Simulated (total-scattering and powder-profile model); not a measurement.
# G(r) of K₃Ni₂F₇ with X-rays and with neutrons

K₃Ni₂F₇, tetragonal, space group I4/mmm (No. 139), with a = 4.003 Å and c = 21.014 Å (computed by DFT). Both functions were computed from this structure, cut at Q = 22 Å⁻¹.

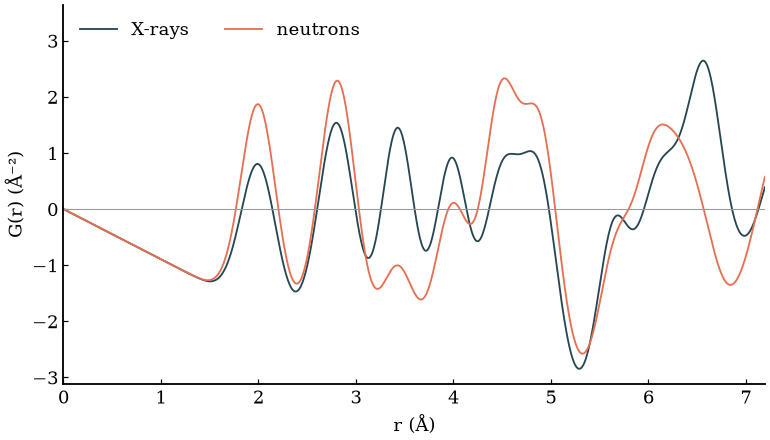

Every pair of atoms contributes at the same distance to both curves, but not with the same weight, since it counts by the product of what both atoms scatter. K–Ni pairs, nearest at 3.39 Å, have a weight of 2.47 with X-rays and 1.07 with neutrons (1 would be a pair of average scatterers). X-rays weigh atoms by their electrons (Ni 28, K 19 and F 9), neutrons by nuclear scattering lengths (Ni 10.3 fm, K 3.7 fm and F 5.7 fm). Whether K₃Ni₂F₇ takes this structure at room conditions isn't tested here.
